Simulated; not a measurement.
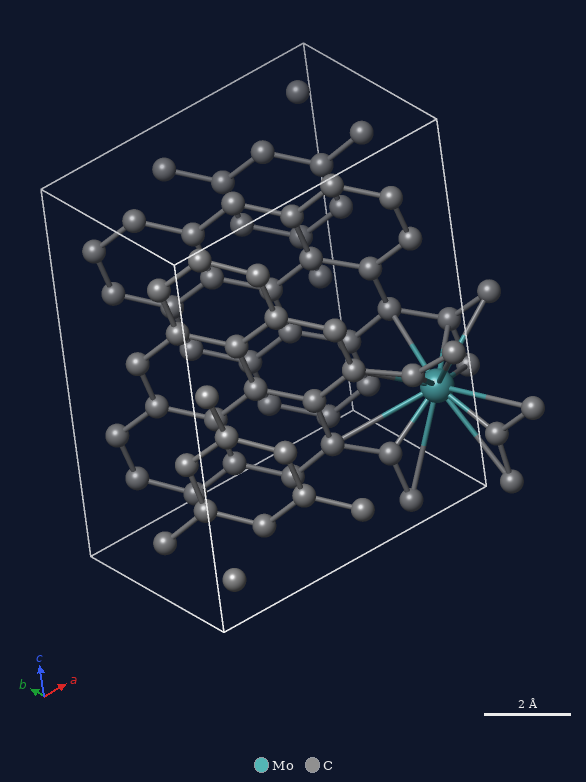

*The input geometry (ball-and-stick view of the cell of the calculation, seen slightly off an axis; bonded neighbours outside the cell are drawn too). An atom can appear more than once, as a periodic image.*

# Run report: MoC63 (charge +1), single-point calculation (part 1 of 3)

System: MoC63 (defect cell, 64 atoms in the cell, total charge +1).
Method: DFT PBE, scalar-relativistic, plane waves, PAW, spin-polarised.

The structure derives from an entry of the Crystallography Open Database.

### The input
```yaml
crystal:
  lattice:
    - [-4.912115, -2.836011, 6.694023]
    - [4.912115, -2.836011, 6.694023]
    - [0.0, 5.672022, 6.694023]
  atoms:
    - { symbol: Mo, position: [0.9759177711, 0.2342598517, 0.2349809489], spin: 0.81 }
    - { symbol: C, position: [0.4233116489, 0.1683651109, 0.1689280068] }
    - { symbol: C, position: [0.6570791724, 0.4175050046, 0.1643845403] }
    - { symbol: C, position: [0.9224917101, 0.6695225504, 0.1690403221] }
    - { symbol: C, position: [0.6571134205, 0.1635831608, 0.4183695032] }
    - { symbol: C, position: [0.9262549336, 0.4241604189, 0.4247262073] }
    - { symbol: C, position: [0.9225425565, 0.1685278666, 0.6701468394] }
    - { symbol: C, position: [0.1779131306, 0.4237886559, 0.1723849161] }
    - { symbol: C, position: [0.4064258488, 0.6607015475, 0.1621724958] }
    - { symbol: C, position: [0.6695327592, 0.9155694061, 0.1662619941] }
    - { symbol: C, position: [0.1780199514, 0.1718835453, 0.4244617376] }
    - { symbol: C, position: [0.4092288213, 0.4135447092, 0.414411894] }
    - { symbol: C, position: [0.6689224698, 0.6652635931, 0.4157609182] }
    - { symbol: C, position: [0.9098994982, 0.9115233221, 0.4185950416] }
    - { symbol: C, position: [0.4063900491, 0.1612779305, 0.6615253775] }
    - { symbol: C, position: [0.6688975233, 0.4152045956, 0.6658036696] }
    - { symbol: C, position: [0.9071267434, 0.6604508875, 0.6613139638] }
    - { symbol: C, position: [0.6694755549, 0.1656598372, 0.9160822789] }
    - { symbol: C, position: [0.909840153, 0.4176786739, 0.9123311211] }
    - { symbol: C, position: [0.164405548, 0.9125610816, 0.1654689056] }
    - { symbol: C, position: [0.1596329355, 0.6635542283, 0.4145508678] }
    - { symbol: C, position: [0.4191411101, 0.9148755139, 0.4156553448] }
    - { symbol: C, position: [0.1595685686, 0.4136189919, 0.6643648134] }
    - { symbol: C, position: [0.4166061582, 0.6626301721, 0.6631817761] }
    - { symbol: C, position: [0.6553470348, 0.9094068173, 0.6612516774] }
    - { symbol: C, position: [0.1643575101, 0.1646063929, 0.9133941788] }
    - { symbol: C, position: [0.4190868536, 0.4150609913, 0.9153985605] }
    - { symbol: C, position: [0.6553409928, 0.6604322972, 0.9102496883] }
    - { symbol: C, position: [0.9196686237, 0.9155203752, 0.9160908455] }
    - { symbol: C, position: [0.1691310621, 0.9148571059, 0.6657279823] }
    - { symbol: C, position: [0.1690918671, 0.6651323339, 0.9154053192] }
    - { symbol: C, position: [0.4067338301, 0.9098283056, 0.9106770391] }
    - { symbol: C, position: [0.5867427169, 0.0826837009, 0.0832426308] }
    - { symbol: C, position: [0.8290291569, 0.3520365036, 0.0840077421], spin: 0.2 }
    - { symbol: C, position: [0.8290909104, 0.0831998496, 0.3529743542], spin: 0.2 }
    - { symbol: C, position: [0.0993831813, 0.08498712, 0.0858478316], spin: 0.2 }
    - { symbol: C, position: [0.340507934, 0.3356465072, 0.0857022517] }
    - { symbol: C, position: [0.5711703845, 0.5785157462, 0.077360849] }
    - { symbol: C, position: [0.8367224784, 0.8328430568, 0.0832898735] }
    - { symbol: C, position: [0.3405594233, 0.0851573689, 0.3362405841] }
    - { symbol: C, position: [0.5759050937, 0.3317687514, 0.3326068007] }
    - { symbol: C, position: [0.8392785667, 0.5867783196, 0.3364005402] }
    - { symbol: C, position: [0.5711798755, 0.0765217562, 0.5793537064] }
    - { symbol: C, position: [0.839309222, 0.3358724448, 0.5873774117] }
    - { symbol: C, position: [0.8366973061, 0.0827057028, 0.8333937364] }
    - { symbol: C, position: [0.0897353609, 0.5865034677, 0.0857539799] }
    - { symbol: C, position: [0.3247544512, 0.8260151882, 0.0779157634] }
    - { symbol: C, position: [0.0986333591, 0.3444305488, 0.3450138478] }
    - { symbol: C, position: [0.3257818105, 0.5798860868, 0.3306474229] }
    - { symbol: C, position: [0.5852052522, 0.8312498469, 0.3315093838] }
    - { symbol: C, position: [0.0898022241, 0.0852391505, 0.5871545155] }
    - { symbol: C, position: [0.325725365, 0.3297243341, 0.5806972019] }
    - { symbol: C, position: [0.5843791088, 0.5804812365, 0.5810349042] }
    - { symbol: C, position: [0.8225390612, 0.8253829254, 0.5792976568] }
    - { symbol: C, position: [0.3247145079, 0.0770413677, 0.8268522888] }
    - { symbol: C, position: [0.5851473071, 0.3309150679, 0.8317586538] }
    - { symbol: C, position: [0.822500879, 0.5784134003, 0.8262133407] }
    - { symbol: C, position: [0.0783519375, 0.830658148, 0.3331883512] }
    - { symbol: C, position: [0.075605399, 0.5797429327, 0.5806096639] }
    - { symbol: C, position: [0.334386747, 0.8303647469, 0.5809676381] }
    - { symbol: C, position: [0.0782976062, 0.3322952465, 0.8314769978] }
    - { symbol: C, position: [0.3343541428, 0.5803816982, 0.8308996568] }
    - { symbol: C, position: [0.5722784372, 0.826364592, 0.8272012678] }
    - { symbol: C, position: [0.0849198382, 0.8311960712, 0.8317635185] }
magnetization:
  spin_polarized: true
total_charge: 1
basis:
  ecutwfc: 420
  fft_grid_basis: typed
kpoints:
  mp_grid: { grid: [3, 3, 3] }
hamiltonian:
  xc: pbe
  pseudopotentials: { kind: paw }
scf:
  occupations: { method: gaussian, width: 0.05 }
output:
  forces: true
  stress: false
  eigenvalues: true
  bader: true
  write_density: true
  volumetric_format: npy
  populations: true
```

Machine: 4 threads of Arm Neoverse N1, 98 GiB of memory available, shared host.

Command:
```bash
dft run input.yaml --threads 4 --pin off --max-ram 10240MiB --backend cpu --events-out ev --progress --plain --runs-dir out
```

### The program's output
```
Engine: dft, aarch64-unknown-linux-gnu
Pseudopotentials: kind: paw
Pseudopotential: Mo, paw, valence charge 14, recommended cutoff 420 eV (normal), Mo.paw
Pseudopotential: C, paw, valence charge 4, recommended cutoff 420 eV (normal), C.paw
Functional definition: PBE
  parameter kappa = 0.804
  parameter beta = 0.06672455060314922
  exchange = pbe_x(kappa = kappa, mu = beta*pi^2/3)
  correlation = pbe_c(beta = beta)
Crystal: 64 atoms, lattice volume = 559.519 Å³
Basis set: ecut = 420 eV, 10931 PW (Γ), exchange–correlation on 120×120×120 points (8 copies of the dense FFT grid, shifted against one another)
Bands: 198, of which v1, the nominal top of the filled ones, is band 133 counted from 1 (132 counted from 0)
Symmetry: 1 space group operations
Space group: P1 (ITA 1), of the structure as read, at distance tolerance 8.2e-5 Å
Magnetic group: BNS 1.1 (UNI 1), of the structure as read, at distance tolerance 8.2e-5 Å
k-points: 14 of 27 (time reversal used)
Non-local potential: Mo, projectors of the file, l = 0: 3, l = 1: 2, l = 2: 2, l = 3: 1
Non-local potential: C, projectors of the file, l = 0: 2, l = 1: 2, l = 2: 1
PAW form: soft (Blöchl's): semilocal exchange-correlation on the pseudo side does not see the compensation charge
PAW one-centre angular grid: Mo, 590 points (default); XC on 64 Gauss nodes
PAW one-centre angular grid: C, 110 points (default); XC on 64 Gauss nodes
Initial density: superposition of atomic densities (chi_scale 0.1, normalization cell, long waves kept (reshape's long-wave potential 0.14 eV rms))
Starting moments: Σ|m| = 1.41 μB on 4 of 64 sites
Initial wavefunctions: pseudopotential atomic-orbital guess
Functional: x = pbe(κ = 0.804, μ = 0.2195149727645171), c = pbe(β = 0.06672455060314922)
SCF iter   1: F=—  HF=-20778.620067 eV  |F-HF|=—  |Δ(HF+E_count)|=         —  Δρ=6.75e-2 (↑6.68e-2 ↓6.75e-2)  dr2=9.05e1  dr2_m=9.20e-2  M=0.964 μB ∫|m|=1.086 μB  β_m=0.30  ethr=3.10e-3  ⟨swp⟩=6.0  Hψ=24564  notcnv=0  defer=1072
Mixer restart at iter 1: flushing history
preconditioner: auto → Kerker (q_TF=auto, 2.409 Å⁻¹)  [metal: Δε(μ)=0.023 eV  Ē_g=15.935 eV  σ=0.050 eV  W_gap=0.25  n_scr=142 (ndim 8)  ℏωp=25.2 eV  f_vac=0.000  D(μ)=7.19/eV (n_scr^D=32)]
spin=Collinear: Kerker preconditioning applied to the charge; magnetization (m = ρ↑ − ρ↓) channel mixes plain (no charge-response kernel on spin).
SCF iter   2: F=—  HF=-20773.448292 eV  |F-HF|=—  |Δ(HF+E_count)|=    5.17e0  Δρ=5.05e-2 (↑4.97e-2 ↓5.05e-2)  dr2=5.35e1  dr2_m=7.86e-2  M=1.139 μB ∫|m|=1.336 μB  β_m=0.65  ethr=3.10e-3  ⟨swp⟩=2.4  Hψ=9019  notcnv=0  defer=1614
SCF iter   3: F=—  HF=-20765.276181 eV  |F-HF|=—  |Δ(HF+E_count)|=    8.17e0  Δρ=8.64e-3 (↑8.64e-3 ↓8.14e-3)  dr2=4.28e0  dr2_m=1.57e-2  M=1.444 μB ∫|m|=2.063 μB  β_m=0.82  ethr=3.10e-3  ⟨swp⟩=3.0  Hψ=9599  notcnv=0  defer=1613
SCF iter   4: F=—  HF=-20764.879156 eV  |F-HF|=—  |Δ(HF+E_count)|=   3.97e-1  Δρ=3.89e-3 (↑3.89e-3 ↓3.86e-3)  dr2=6.38e-1  dr2_m=7.79e-4  M=1.443 μB ∫|m|=2.155 μB  β_m=0.90  ethr=1.62e-3  ⟨swp⟩=2.1  Hψ=7875  notcnv=0  defer=1641
SCF iter   5: F=—  HF=-20764.960194 eV  |F-HF|=—  |Δ(HF+E_count)|=   8.10e-2  Δρ=2.43e-3 (↑2.43e-3 ↓2.17e-3)  dr2=1.29e-1  dr2_m=3.10e-3  M=1.333 μB ∫|m|=2.080 μB  β_m=0.93  ethr=2.41e-4  ⟨swp⟩=2.0  Hψ=9269  notcnv=0  defer=1641
SCF iter   6: F=—  HF=-20764.983955 eV  |F-HF|=—  |Δ(HF+E_count)|=   2.38e-2  Δρ=9.83e-4 (↑9.83e-4 ↓7.12e-4)  dr2=2.13e-2  dr2_m=8.34e-4  M=1.299 μB ∫|m|=2.037 μB  β_m=0.96  ethr=4.88e-5  ⟨swp⟩=2.0  Hψ=9419  notcnv=0  defer=1641
SCF iter   7: F=—  HF=-20764.989499 eV  |F-HF|=—  |Δ(HF+E_count)|=   5.54e-3  Δρ=4.27e-4 (↑4.27e-4 ↓2.86e-4)  dr2=5.05e-3  dr2_m=1.92e-4  M=1.307 μB ∫|m|=2.040 μB  β_m=0.97  ethr=8.03e-6  ⟨swp⟩=2.0  Hψ=7903  notcnv=0  defer=1641
SCF iter   8: F=—  HF=-20764.990732 eV  |F-HF|=—  |Δ(HF+E_count)|=   1.23e-3  Δρ=1.77e-4 (↑1.77e-4 ↓1.11e-4)  dr2=1.63e-3  dr2_m=2.07e-5  M=1.305 μB ∫|m|=2.050 μB  β_m=0.98  ethr=1.91e-6  ⟨swp⟩=2.0  Hψ=9452  notcnv=0  defer=1641
SCF iter   9: F=—  HF=-20764.990770 eV  |F-HF|=—  |Δ(HF+E_count)|=   3.89e-5  Δρ=1.10e-4 (↑1.10e-4 ↓9.41e-5)  dr2=4.57e-4  dr2_m=1.51e-5  M=1.293 μB ∫|m|=2.055 μB  β_m=0.99  ethr=6.16e-7  ⟨swp⟩=2.4  Hψ=8317  notcnv=0  defer=1641
SCF iter  10: F=—  HF=-20764.990802 eV  |F-HF|=—  |Δ(HF+E_count)|=   3.17e-5  Δρ=6.53e-5 (↑6.53e-5 ↓4.50e-5)  dr2=1.46e-4  dr2_m=1.06e-6  M=1.292 μB ∫|m|=2.061 μB  β_m=1.00  ethr=1.72e-7  ⟨swp⟩=2.1  Hψ=9000  notcnv=0  defer=1641
SCF iter  11: F=—  HF=-20764.990801 eV  |F-HF|=—  |Δ(HF+E_count)|=   1.44e-6  Δρ=3.46e-5 (↑2.89e-5 ↓3.46e-5)  dr2=3.27e-5  dr2_m=1.97e-7  M=1.290 μB ∫|m|=2.064 μB  β_m=0.96  ethr=5.52e-8  ⟨swp⟩=2.0  Hψ=8819  notcnv=0  defer=1641
SCF iter  12: F=—  HF=-20764.990798 eV  |F-HF|=—  |Δ(HF+E_count)|=   2.51e-6  Δρ=2.00e-5 (↑2.00e-5 ↓1.17e-5)  dr2=6.47e-6  dr2_m=3.09e-7  M=1.291 μB ∫|m|=2.068 μB  β_m=0.97  ethr=1.23e-8  ⟨swp⟩=2.0  Hψ=8764  notcnv=0  defer=1641
SCF iter  13: F=—  HF=-20764.990799 eV  |F-HF|=—  |Δ(HF+E_count)|=   8.10e-7  Δρ=4.65e-6 (↑4.65e-6 ↓4.02e-6)  dr2=6.03e-7  dr2_m=1.34e-8  M=1.290 μB ∫|m|=2.070 μB  β_m=0.98  ethr=2.44e-9  ⟨swp⟩=2.0  Hψ=9247  notcnv=0  defer=1641
SCF iter  14: F=—  HF=-20764.990799 eV  |F-HF|=—  |Δ(HF+E_count)|=   8.41e-8  Δρ=2.27e-6 (↑1.57e-6 ↓2.27e-6)  dr2=1.63e-7  dr2_m=2.55e-9  M=1.290 μB ∫|m|=2.070 μB  β_m=0.99  ethr=2.28e-10  ⟨swp⟩=2.1  Hψ=8594  notcnv=0  defer=1641
SCF iter  15: F=—  HF=-20764.990799 eV  |F-HF|=—  |Δ(HF+E_count)|=   2.29e-8  Δρ=1.24e-6 (↑1.24e-6 ↓8.82e-7)  dr2=6.19e-8  dr2_m=6.42e-10  M=1.290 μB ∫|m|=2.071 μB  β_m=1.00  ethr=6.14e-11  ⟨swp⟩=2.0  Hψ=8676  notcnv=0  defer=1641
SCF iter  16: F=-20764.990799 eV  HF=-20764.990799 eV  |F-HF|=8.64e-9  |Δ(HF+E_count)|=   1.77e-9  Δρ=6.61e-7 (↑6.61e-7 ↓6.43e-7)  dr2=1.86e-8  dr2_m=7.60e-11  M=1.290 μB ∫|m|=2.071 μB  ethr=2.34e-11  ⟨swp⟩=23.1  Hψ=44767  notcnv=0
SCF 1 converged in 16 iterations: F = -20764.990799 eV  dr2 = 1.86e-8
  greatest PAW one-centre occupation: 0.999 electrons in one spin orbital (limit 2), on the Mo atom at site 0 (counted from 0), in its partial waves of l = 0
```

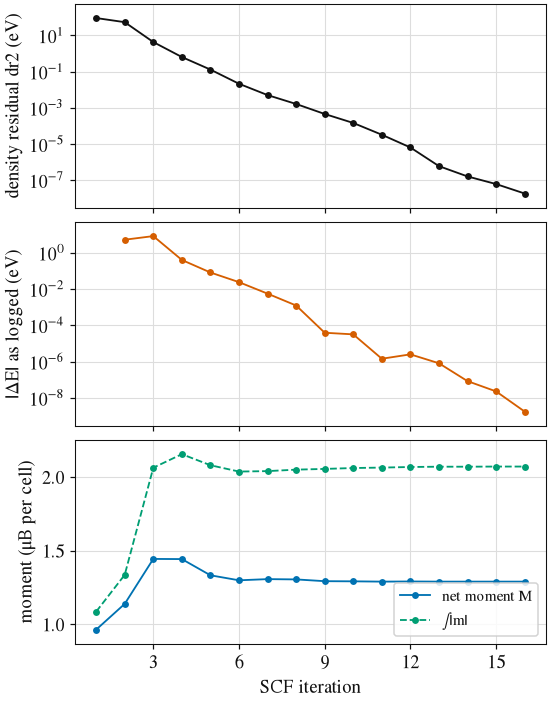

*Convergence of the self-consistent field: density residual dr2, size of the energy change and magnetic moment against the SCF iteration.*

The residual falls at every step. The net moment goes from 1.0 to 1.3 μB per cell.

```
SCF converged after 16 iterations
Magnetization: 1.2905 μB (133.1452 up, 131.8548 down)
Absolute magnetization: 2.0706 μB (∫|ρ↑−ρ↓|, with the PAW one-centre terms)
Spin contamination: 0.1785 ħ² per cell (⟨S²⟩ above its minimum at these occupations)
```

Run time: the run behind this (64 atoms in its input) took 18 min (wall time) on 4 threads of Arm Neoverse N1. The machine was shared, and the program was a development build.
